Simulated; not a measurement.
# ZnO (P6_3mc): Li_Zn, q = +1

How does the lattice of ZnO (P6_3mc) respond to Li_Zn at charge +1, and which states lie at the filling edge? The model is a cell of 72 host atoms with 1 Zn taken out and 1 Li put in.

Calculated with an electronic-structure code; plane-wave PAW DFT, r2SCAN; relaxation and single points of a defect supercell at fixed charge in a uniform background.

### 1. Starting point

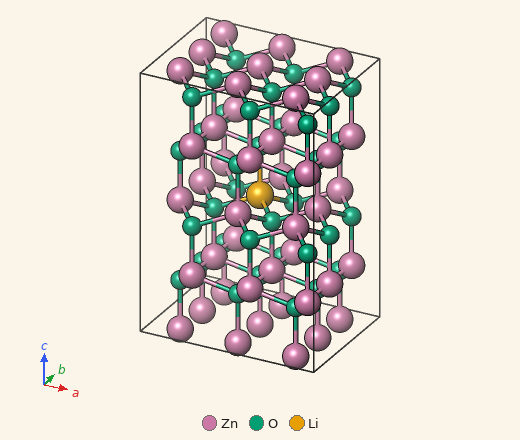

Start, viewed slightly off an axis; zinc pink, oxygen teal, lithium orange. Some periodic images of atoms are drawn too.

The cell holds 72 atoms: 35 Zn, 36 O and 1 Li. Cell: a = 9.705 Å, b = 9.705 Å, c = 10.424 Å, α = 90.0°, β = 90.0°, γ = 120.0°. It derives from ZnO (space group P6_3mc). Nearest the centre at fractional (0.444, 0.556, 0.500): Li38 at 0.00 Å, O11 at 1.97 Å, O43 at 1.97 Å, O35 at 1.97 Å, O40 at 1.98 Å, Zn9 at 3.21 Å, Zn41 at 3.21 Å, Zn13 at 3.21 Å. The cell carries charge +1.

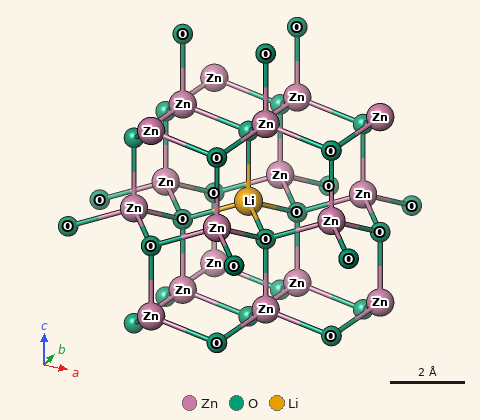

The atoms within 5 Å of the centre.

Screening for the image-charge correction: ε∞ = (5.30, 5.30, 5.34), ε0 = (10.07, 10.07, 10.93), from a response run on this crystal (DFPT, PBEsol) at that run's own cell.

The cell's shortest repeat is 9.7 Å.

The total moment is held at 2 μB.

### 2. Relaxation, r2SCAN

Random displacements of about 0.05 Å break the site symmetry at the start, so that the relaxation can reach a distorted minimum if there is one. Forces are taken at one point at (¼, ¼, ¼). The cell holds 1 electron fewer than the neutral one, with a uniform background that keeps it neutral on the whole. The moment is locked at 2 μB to get this spin state; other moments, where tried, are runs of their own.

File qp1_M2.relax/input.yaml:

```yaml
crystal:
  lattice:
    - [9.70468648, 0.0, 0.0]
    - [-4.85234324, 8.40450503, 0.0]
    - [0.0, 0.0, 10.424417]
  atoms:
    - { symbol: Zn, position: [0.22222222, 0.11111111, 0.25020876] }
    - { symbol: Zn, position: [0.11111111, 0.22222222, 0.00020876] }
    - { symbol: O, position: [0.22222222, 0.11111111, 0.43994624] }
    - { symbol: O, position: [0.11111111, 0.22222222, 0.18994624] }
    - { symbol: Zn, position: [0.22222222, 0.11111111, 0.75020876] }
    - { symbol: Zn, position: [0.11111111, 0.22222222, 0.50020876] }
    - { symbol: O, position: [0.22222222, 0.11111111, 0.93994624] }
    - { symbol: O, position: [0.11111111, 0.22222222, 0.68994624] }
    - { symbol: Zn, position: [0.22222222, 0.44444444, 0.25020876] }
    - { symbol: Zn, position: [0.11111111, 0.55555556, 0.00020876] }
    - { symbol: O, position: [0.22222222, 0.44444444, 0.43994624] }
    - { symbol: O, position: [0.11111111, 0.55555556, 0.18994624] }
    - { symbol: Zn, position: [0.22222222, 0.44444444, 0.75020876] }
    - { symbol: Zn, position: [0.11111111, 0.55555556, 0.50020876] }
    - { symbol: O, position: [0.22222222, 0.44444444, 0.93994624] }
    - { symbol: O, position: [0.11111111, 0.55555556, 0.68994624] }
    - { symbol: Zn, position: [0.22222222, 0.77777778, 0.25020876] }
    - { symbol: Zn, position: [0.11111111, 0.88888889, 0.00020876] }
    - { symbol: O, position: [0.22222222, 0.77777778, 0.43994624] }
    - { symbol: O, position: [0.11111111, 0.88888889, 0.18994624] }
    - { symbol: Zn, position: [0.22222222, 0.77777778, 0.75020876] }
    - { symbol: Zn, position: [0.11111111, 0.88888889, 0.50020876] }
    - { symbol: O, position: [0.22222222, 0.77777778, 0.93994624] }
    - { symbol: O, position: [0.11111111, 0.88888889, 0.68994624] }
    - { symbol: Zn, position: [0.55555556, 0.11111111, 0.25020876] }
    - { symbol: Zn, position: [0.44444444, 0.22222222, 0.00020876] }
    - { symbol: O, position: [0.55555556, 0.11111111, 0.43994624] }
    - { symbol: O, position: [0.44444444, 0.22222222, 0.18994624] }
    - { symbol: Zn, position: [0.55555556, 0.11111111, 0.75020876] }
    - { symbol: Zn, position: [0.44444444, 0.22222222, 0.50020876] }
    - { symbol: O, position: [0.55555556, 0.11111111, 0.93994624] }
    - { symbol: O, position: [0.44444444, 0.22222222, 0.68994624] }
    - { symbol: Zn, position: [0.55555556, 0.44444444, 0.25020876] }
    - { symbol: Zn, position: [0.44444444, 0.55555556, 0.00020876] }
    - { symbol: O, position: [0.55555556, 0.44444444, 0.43994624] }
    - { symbol: O, position: [0.44444444, 0.55555556, 0.18994624] }
    - { symbol: Zn, position: [0.55555556, 0.44444444, 0.75020876] }
    - { symbol: Li, position: [0.44444444, 0.55555556, 0.50020876] }
    - { symbol: O, position: [0.55555556, 0.44444444, 0.93994624] }
    - { symbol: O, position: [0.44444444, 0.55555556, 0.68994624] }
    - { symbol: Zn, position: [0.55555556, 0.77777778, 0.25020876] }
    - { symbol: Zn, position: [0.44444444, 0.88888889, 0.00020876] }
    - { symbol: O, position: [0.55555556, 0.77777778, 0.43994624] }
    - { symbol: O, position: [0.44444444, 0.88888889, 0.18994624] }
    - { symbol: Zn, position: [0.55555556, 0.77777778, 0.75020876] }
    - { symbol: Zn, position: [0.44444444, 0.88888889, 0.50020876] }
    - { symbol: O, position: [0.55555556, 0.77777778, 0.93994624] }
    - { symbol: O, position: [0.44444444, 0.88888889, 0.68994624] }
    - { symbol: Zn, position: [0.88888889, 0.11111111, 0.25020876] }
    - { symbol: Zn, position: [0.77777778, 0.22222222, 0.00020876] }
    - { symbol: O, position: [0.88888889, 0.11111111, 0.43994624] }
    - { symbol: O, position: [0.77777778, 0.22222222, 0.18994624] }
    - { symbol: Zn, position: [0.88888889, 0.11111111, 0.75020876] }
    - { symbol: Zn, position: [0.77777778, 0.22222222, 0.50020876] }
    - { symbol: O, position: [0.88888889, 0.11111111, 0.93994624] }
    - { symbol: O, position: [0.77777778, 0.22222222, 0.68994624] }
    - { symbol: Zn, position: [0.88888889, 0.44444444, 0.25020876] }
    - { symbol: Zn, position: [0.77777778, 0.55555556, 0.00020876] }
    - { symbol: O, position: [0.88888889, 0.44444444, 0.43994624] }
    - { symbol: O, position: [0.77777778, 0.55555556, 0.18994624] }
    - { symbol: Zn, position: [0.88888889, 0.44444444, 0.75020876] }
    - { symbol: Zn, position: [0.77777778, 0.55555556, 0.50020876] }
    - { symbol: O, position: [0.88888889, 0.44444444, 0.93994624] }
    - { symbol: O, position: [0.77777778, 0.55555556, 0.68994624] }
    - { symbol: Zn, position: [0.88888889, 0.77777778, 0.25020876] }
    - { symbol: Zn, position: [0.77777778, 0.88888889, 0.00020876] }
    - { symbol: O, position: [0.88888889, 0.77777778, 0.43994624] }
    - { symbol: O, position: [0.77777778, 0.88888889, 0.18994624] }
    - { symbol: Zn, position: [0.88888889, 0.77777778, 0.75020876] }
    - { symbol: Zn, position: [0.77777778, 0.88888889, 0.50020876] }
    - { symbol: O, position: [0.88888889, 0.77777778, 0.93994624] }
    - { symbol: O, position: [0.77777778, 0.88888889, 0.68994624] }
  host:
    repeats: [3, 3, 2]
    atoms:
      - { symbol: Zn, position: [0.66666667, 0.33333333, 0.50041752] }
      - { symbol: Zn, position: [0.33333333, 0.66666667, 0.00041752] }
      - { symbol: O, position: [0.66666667, 0.33333333, 0.87989248] }
      - { symbol: O, position: [0.33333333, 0.66666667, 0.37989248] }
total_charge: 1
basis:
  ecutwfc: 500
  xc_grid: 2
hamiltonian:
  xc: r2scan
  pseudopotentials: { kind: paw, paw: { folder: soft_1 } }
kpoints:
  mp_grid: { grid: [1, 1, 1], shift: [0.25, 0.25, 0.25] }
magnetization:
  spin_polarized: true
  initial_magnetization: 2
  spin_locking: { lock_magnetization: hard }
scf:
  occupations: { method: fixed }
  max_iter: 100
output:
  forces: true
  charged_corrections:
    epsilon: [5.3, 5.3, 5.34]
    static_epsilon: [10.07, 10.07, 10.93]
    defect_position: [0.444444, 0.555556, 0.500209]
relax:
  f_tol: 0.02
  max_steps: 80
  random_displacement: { amplitude: 0.05, seed: 7185 }
checkpoint:
  write: "../qp1_M2.relax.run"
  compress: false
  write_wavefunctions: true
  write_every: 100000
```

Started as:

```bash
$ dft run input.yaml --threads 4 --pin off --max-ram 15073MiB --backend cpu --events-out ev --progress --plain --runs-dir out
```

Numbers of over 12 decimals in the logs are rounded to 6 here.

The program printed:

```text
[... repeated set-up lines and file paths are left out, and long positions are rounded to six places ...]
Warning: This run holds its total moment fixed (magnetization.spin_locking.lock_magnetization: hard) and mixes its density by anderson or broyden (scf.mixing.algorithm, typed or taken by auto). [...]
Engine: dft, aarch64-unknown-linux-gnu
Pseudopotentials: kind: paw
Pseudopotential: Zn, paw, valence charge 12, recommended cutoff 500 eV (meta_gga), soft_1/Zn.paw
Pseudopotential: O, paw, valence charge 6, recommended cutoff 500 eV (meta_gga), soft_1/O.paw
Pseudopotential: Li, paw, valence charge 3, recommended cutoff 500 eV (meta_gga), soft_1/Li.paw
Functional definition: r2SCAN
  parameter k0 = 0.174
  parameter k1 = 0.065
  parameter a1 = 4.9479
  exchange = r2scan_x(k0 = k0, k1 = k1, a1 = a1)
  correlation = r2scan_c
Crystal: 72 atoms, lattice volume = 850.248 Å³
Basis set: ecut = 500 eV, 21561 PW (Γ), exchange–correlation on 144×144×160 points (8 copies of the dense FFT grid, shifted against one another)
Bands: 392, of which v1, the nominal top of the filled ones, is band 319 counted from 1 (318 counted from 0)
Symmetry: 1 space group operations
k-points: 1
Non-local potential: Zn, projectors of the file, l = 0: 2, l = 1: 2, l = 2: 3, l = 3: 1
Non-local potential: O, projectors of the file, l = 0: 2, l = 1: 2, l = 2: 1
Non-local potential: Li, projectors of the file, l = 0: 3, l = 1: 2, l = 2: 1
PAW form: soft (Blöchl's): semilocal exchange-correlation on the pseudo side does not see the compensation charge
PAW frozen core: Zn, regenerated for the run's functional (the file was generated under x = pbe(κ = 0.804, μ = 0.219515), c = pbe(β = 0.066725))
PAW frozen core: O, regenerated for the run's functional (the file was generated under x = pbe(κ = 0.804, μ = 0.219515), c = pbe(β = 0.066725))
PAW one-centre angular grid: Zn, 590 points (default); XC on 160 Gauss nodes
PAW one-centre angular grid: O, 302 points (default); XC on 160 Gauss nodes
PAW one-centre angular grid: Li, 302 points (default); XC on 295 of its mesh's 2161 points in the sphere
Initial density: superposition of atomic densities (chi_scale 0.1, normalization cell, long waves kept (reshape's long-wave potential 0.25 eV rms))
Starting moments: Σ|m| = 2 μB on 72 of 72 sites
Initial wavefunctions: pseudopotential atomic-orbital guess
Functional: x = r2scan, c = r2scan; τ floored in thin density (d = 2e-4 eV/Å³)
SCF iter   1: F=—  HF=-137122.778715 eV  |F-HF|=—  |Δ(HF+E_count)|=         —  Δρ=6.71e-2 (↑6.39e-2 ↓6.71e-2)  dr2=7.66e1  dr2_τ=3.68e-1  dr2_m=8.80e-2  M=2.000 μB ∫|m|=2.084 μB  β_m=1.20  ethr=3.10e-3  ⟨swp⟩=4.0  Hψ=2860  notcnv=0  defer=138
preconditioner: auto → Resta (q_TF=auto, 2.601 Å⁻¹)  ε∞=5.7  [insulator: Δε(μ)=0.114 eV  Ē_g=14.876 eV  n_scr=242 (ndim 8)  ℏωp=32.1 eV  f_vac=0.000  ε∞_Penn≈5.7]
spin=Collinear: Resta preconditioning applied to the charge; magnetization (m = ρ↑ − ρ↓) channel mixes plain (no charge-response kernel on spin).
SCF iter   2: F=—  HF=-137104.968440 eV  |F-HF|=—  |Δ(HF+E_count)|=    1.78e1  Δρ=3.50e-2 (↑3.50e-2 ↓3.36e-2)  dr2=2.40e1  dr2_τ=9.05e-2  dr2_m=1.08e-2  M=2.000 μB ∫|m|=2.321 μB  β_m=1.20  ethr=3.10e-3  ⟨swp⟩=2.0  Hψ=1424  notcnv=0  defer=140  κ⁻¹=1.0e0(r=1)
SCF iter   3: F=—  HF=-137101.854049 eV  |F-HF|=—  |Δ(HF+E_count)|=    3.11e0  Δρ=9.14e-3 (↑8.91e-3 ↓9.14e-3)  dr2=2.83e0  dr2_τ=1.55e-2  dr2_m=8.95e-3  M=2.000 μB ∫|m|=2.402 μB  β_m=1.20  ethr=3.10e-3  ⟨swp⟩=2.0  Hψ=1352  notcnv=0  defer=140  κ⁻¹=1.8e-2(r=2)
SCF iter   4: F=—  HF=-137101.417454 eV  |F-HF|=—  |Δ(HF+E_count)|=   4.37e-1  Δρ=5.01e-3 (↑4.93e-3 ↓5.01e-3)  dr2=7.17e-1  dr2_τ=8.54e-3  dr2_m=5.01e-3  M=2.000 μB ∫|m|=2.384 μB  β_m=1.20  ethr=4.43e-4  ⟨swp⟩=2.0  Hψ=1224  notcnv=0  defer=142  κ⁻¹=1.2e-2(r=3)
SCF iter   5: F=—  HF=-137101.837940 eV  |F-HF|=—  |Δ(HF+E_count)|=   4.20e-1  Δρ=3.99e-3 (↑3.93e-3 ↓3.99e-3)  dr2=2.35e-1  dr2_τ=2.15e-3  dr2_m=1.01e-3  M=2.000 μB ∫|m|=2.415 μB  β_m=1.20  ethr=1.12e-4  ⟨swp⟩=2.0  Hψ=1220  notcnv=0  defer=142  κ⁻¹=1.5e-3(r=4)
SCF iter   6: F=—  HF=-137101.953112 eV  |F-HF|=—  |Δ(HF+E_count)|=   1.15e-1  Δρ=2.15e-3 (↑1.82e-3 ↓2.15e-3)  dr2=7.07e-2  dr2_τ=6.86e-4  dr2_m=1.16e-3  M=2.000 μB ∫|m|=2.419 μB  β_m=1.20  ethr=3.69e-5  ⟨swp⟩=2.5  Hψ=1227  notcnv=0  defer=142  κ⁻¹=9.6e-4(r=5)
SCF iter   7: F=—  HF=-137101.941301 eV  |F-HF|=—  |Δ(HF+E_count)|=   1.18e-2  Δρ=7.42e-4 (↑7.42e-4 ↓6.99e-4)  dr2=1.30e-2  dr2_τ=1.19e-4  dr2_m=1.22e-4  M=2.000 μB ∫|m|=2.421 μB  β_m=1.20  ethr=1.11e-5  ⟨swp⟩=2.0  Hψ=1228  notcnv=0  defer=142  κ⁻¹=2.8e-4(r=6)
SCF iter   8: F=—  HF=-137101.928611 eV  |F-HF|=—  |Δ(HF+E_count)|=   1.27e-2  Δρ=4.29e-4 (↑4.29e-4 ↓4.28e-4)  dr2=2.60e-3  dr2_τ=3.21e-5  dr2_m=1.55e-5  M=2.000 μB ∫|m|=2.420 μB  β_m=1.20  ethr=2.04e-6  ⟨swp⟩=2.5  Hψ=1260  notcnv=0  defer=142  κ⁻¹=3.5e-5(r=7)
SCF iter   9: F=—  HF=-137101.934973 eV  |F-HF|=—  |Δ(HF+E_count)|=   6.36e-3  Δρ=3.59e-4 (↑3.32e-4 ↓3.59e-4)  dr2=1.23e-3  dr2_τ=1.35e-5  dr2_m=7.66e-6  M=2.000 μB ∫|m|=2.419 μB  β_m=1.20  ethr=4.07e-7  ⟨swp⟩=2.0  Hψ=1354  notcnv=0  defer=132  κ⁻¹=1.3e-5(r=8)
[...]
relax step   5: F+E_penalty+E_count = -137103.17516546 eV  Δ(F+E_penalty+E_count) = -1.521e-3 eV  max|allowed force component| = 1.320e-2 eV/Å  Δτ_max = 0.0052 Å  (9 SCF iters, accepted)
NSCF: frozen V_eff on 1 k-points
the band table was solved once a step of the walk had ended and its energy, with any forces and stress, was formed, with the checks that follow a solve (3034 applications of the Hamiltonian). They found nothing against the state; [...]
iter 1 solved again at ethr=3.55e-12 eV; its pass at ethr=3.10e-3 eV (dr2=2.26e-8 eV) is discarded
SCF iter   1: F=—  HF=-137103.175165 eV  |F-HF|=—  |Δ(HF+E_count)|=         —  Δρ=1.23e-6 (↑1.18e-6 ↓1.23e-6)  dr2=2.26e-8  dr2_τ=2.49e-10  dr2_m=7.24e-11  M=2.000 μB ∫|m|=2.426 μB  β_m=1.20  ethr=3.55e-12  ⟨swp⟩=3.0  Hψ=2903  notcnv=0
SCF iter   2: F=-137103.175165 eV  HF=-137103.175165 eV  |F-HF|=2.38e-8  |Δ(HF+E_count)|=   2.41e-8  Δρ=9.15e-7 (↑9.14e-7 ↓9.15e-7)  dr2=1.43e-8  dr2_τ=1.25e-10  dr2_m=4.40e-12  M=2.000 μB ∫|m|=2.426 μB  ethr=3.54e-12  ⟨swp⟩=2.0  Hψ=1430  notcnv=0
SCF 6 converged in 2 iterations: F = -137103.175165 eV  dr2 = 1.43e-8
NSCF: frozen V_eff on 1 k-points
the band table was solved once a step of the walk had ended and its energy, with any forces and stress, was formed, with the checks that follow a solve (2225 applications of the Hamiltonian). They found nothing against the state; [...]
SCF converged after 2 iterations
Stability not checked: this state was not tested for a lower state beside it, because the mixer in use, unlike msr1, does not test its closes by its own steps (another_mixer; see scf.mixing.algorithm and scf.lower_state_search)
Magnetization: 2.0000 μB (320.0000 up, 318.0000 down)
Absolute magnetization: 2.4357 μB (∫|ρ↑−ρ↓|, with the PAW one-centre terms)
Spin contamination: 0.0025 ħ² per cell (⟨S²⟩ above its minimum at these occupations)
Per-site moments (μB) at R_I (Å): [(0.011582, 0.812410), (0.010774, 0.812079), (0.043520, 0.810872), [... 69 left out ...]
Free energy (F): -137103.175165 eV
Harris-Foulkes:  -137103.175165 eV  (|F-HF|=2.38e-8)
Internal energy: -137103.175165 eV  (E = F + TS)
E sigma→0 (E₀):  -137103.175165 eV
Fermi energy:    6.411105 (↑ 6.411105, ↓ 6.326133) eV
--- Per-component energies (eV) ---
  E_band       = 604.700661
  E_kinetic    = 11183.378859
  E_local      = -78952.318159  (includes V_loc(G=0)·N_el)
  E_nonlocal   = 30935.211593
  E_hartree    = 29780.617883
  E_xc         = -4974.118150
  E_vxc        = -5434.621107  (∫ρ·V_xc dr)
  E_paw        = -73089.632422  (= ΣΔE_a)
  E_vpaw       = -17009.722987  (= ΣTr[D̂ρ^β])
  E_aug_tail   = 0.011874  (compensation charges beyond the density's cutoff)
  E_vtau       = 321.525757  (kinetic-family band-sum trace: ∫τ·v_τ [+ j·A + Jᵃ·Aᵃ] dr)
  E_ewald      = -51978.785173
  E_core_change = -7.541471  (= ΣΔE_core)
  E_smearing   = -0.000000  (= −TS)
  E_closure    = -0.000000  (closes the sum)
  E_deformation_potential = 14.044933  (in the stress; not in F)
  Σ components = -137103.175165   (vs F -137103.175165, Δ=0.00e0)
--- Forces (eV/Å), atoms counted from 1 ---
  atom   1  Zn    -0.00052606     0.00008161     0.00277391
  atom   2  Zn     0.00339970     0.00511391    -0.00129422
  [... 6 atoms left out ...]
  atom   9  Zn     0.00481065     0.00042030     0.00437945
  [... 1 atom left out ...]
  atom  11  O      0.00478755    -0.00100786     0.00447669
  [... 1 atom left out ...]
  atom  13  Zn     0.00394223     0.00340058    -0.00093629
  [... 19 atoms left out ...]
  atom  33  Zn     0.00524142    -0.00452131    -0.00359744
  [... 1 atom left out ...]
  atom  35  O     -0.00333739    -0.00097921     0.00730160
  [... 2 atoms left out ...]
  atom  38  Li    -0.00388506    -0.00497810    -0.01294550
  [... 1 atom left out ...]
  atom  40  O     -0.00042385     0.00042240     0.01223148
  atom  41  Zn     0.00190484    -0.00185129    -0.00788666
  [... 1 atom left out ...]
  atom  43  O      0.00251095    -0.00396075     0.00908073
  [... 1 atom left out ...]
  atom  45  Zn     0.00089509    -0.00252794    -0.00116799
  [... 27 atoms left out ...]
  max |Σ_I F_I| component: 1.86e-2 eV/Å
--- Charged-cell corrections in eV (Makov–Payne, q = +1.000 e, ε = [10.070, 10.070, 10.930]) ---
  F (periodic)     = -137103.175165  (uncorrected; the corrections below are reported, never added to it)
  E_corr1          = +0.209311  (monopole, q²α_M/2ε̄L, of the cell on which ε is isotropic)
  F Makov-Payne    = -137102.965854  (F + E_corr1; no measured alignment; for a localised charge, not one spread in a band: unchecked)
  no potential alignment in this run, which stands beside a crystal: run the host's input off dft write-host-input, and read the two finished runs by dft place-levels (neither reads a slab, a wire or a sheet, whose cell leaves a vacuum)
--- Band table (eV) ---
  k-point 0 ↑: bands = ["-37.0046", "-12.3497", "-12.2443", "-12.2082", [... 384 left out ...] "17.5990", "17.6138", "17.6905", "17.7139"]
  k-point 0 ↓: bands = ["-37.0063", "-12.2782", "-12.1709", "-12.1290", [... 384 left out ...] "17.6023", "17.6170", "17.6981", "17.7183"]
--- Relaxed structure (5 steps of the walk, 5 accepted, 0 SCFs on fresh bases) ---
  F+E_penalty+E_count = -137103.17516546 eV   max|allowed force component| = 1.320e-2 eV/Å
  atoms:
    - { symbol: Zn, position: [0.222528, 0.111521, 0.250522] }
    - { symbol: Zn, position: [0.111053, 0.222721, 0.000252] }
    [... 6 atoms left out ...]
    - { symbol: Zn, position: [0.223597, 0.444935, 0.254084] }
    [... 1 atom left out ...]
    - { symbol: O, position: [0.220227, 0.443592, 0.439636] }
    [... 1 atom left out ...]
    - { symbol: Zn, position: [0.225677, 0.445705, 0.747081] }
    [... 19 atoms left out ...]
    - { symbol: Zn, position: [0.554454, 0.445173, 0.254257] }
    [... 1 atom left out ...]
    - { symbol: O, position: [0.556611, 0.443021, 0.439754] }
    [... 2 atoms left out ...]
    - { symbol: Li, position: [0.443699, 0.555052, 0.500737] }
    [... 1 atom left out ...]
    - { symbol: O, position: [0.444381, 0.554876, 0.690941] }
    - { symbol: Zn, position: [0.554481, 0.775263, 0.254113] }
    [... 1 atom left out ...]
    - { symbol: O, position: [0.555636, 0.778670, 0.439611] }
    [... 1 atom left out ...]
    - { symbol: Zn, position: [0.554029, 0.773561, 0.747579] }
    [... 27 atoms left out ...]
```

Run time: 5.7 min. Hardware: 4 threads of Arm Neoverse V2, shared host; peak memory 5 GiB; 23 min of CPU time.

Relaxation path:

```csv
step,energy less that of the first step (eV),largest force component (eV/Å)
1,0.0000,1.1651
2,-0.7195,0.8010
3,-1.2316,0.0357
4,-1.2316,0.0355
5,-1.2331,0.0132
```

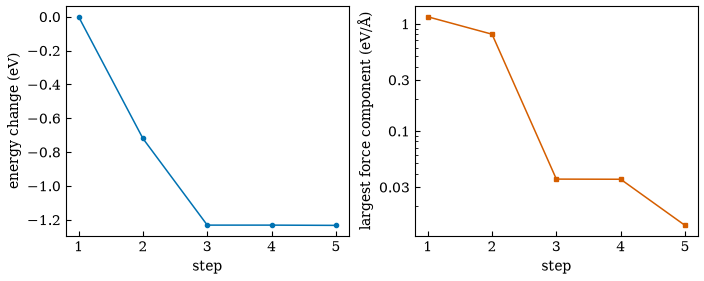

Energy and largest force along the relaxation.

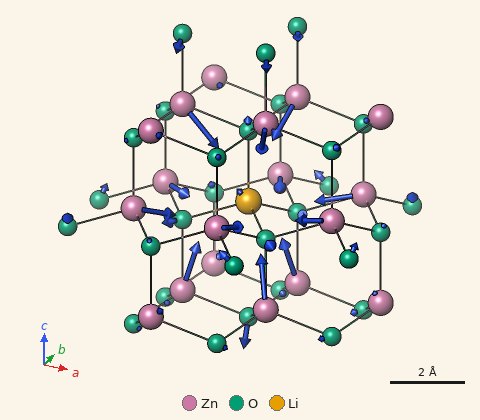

Displacements in the relaxation from the typed sites near the centre, exaggerated, the mean shift taken out; the longest in the cell stands for 0.05 Å.

The atoms that moved most (Å, from the sites as typed, ahead of the random displacement, the mean shift of all atoms taken out):

```
atom      dx      dy      dz  length
Zn13   0.027   0.014  -0.034   0.045
Zn33  -0.015   0.009   0.041   0.045
Zn45   0.005  -0.032  -0.029   0.043
Zn41   0.001  -0.018   0.039   0.043
Zn37  -0.023   0.017  -0.031   0.042
 Zn9   0.010   0.007   0.039   0.041
Zn70  -0.027  -0.026  -0.006   0.038
 Zn6   0.010   0.035  -0.009   0.037
```

The largest force component ends at 0.0132 eV/Å, within the tolerance of 0.02 eV/Å. The energy fell by 1.23 eV, counted from the randomly displaced start.

Neighbours of Li38 at the end:

```csv
atom,distance (Å)
O40,1.983
O11,1.983
O43,1.984
O35,1.995
Zn13,3.155
Zn45,3.161
Zn37,3.164
Zn9,3.168
Zn41,3.168
Zn33,3.169
Zn6,3.196
Zn14,3.198
Zn46,3.199
Zn70,3.203
Zn30,3.207
Zn62,3.211
```

(Part 1 of 2 ends here.)

[Logs are printed without paths, hosts, clocks, repeated set-up lines and the standing remarks that a program may print on its own settings, such as how far it seeks lower states.]

[Hosts, paths, dates, database ids (printed as entryN), source tags and the programs' standing remarks are cut or masked in the printed files.]

[A defect's name tells the site on which it was built; relaxed atoms can leave that site.]

[For some hosts the program warned that the k-mesh of the response run may be too coarse for force constants and the static dielectric constant; such warnings are not shown here.]
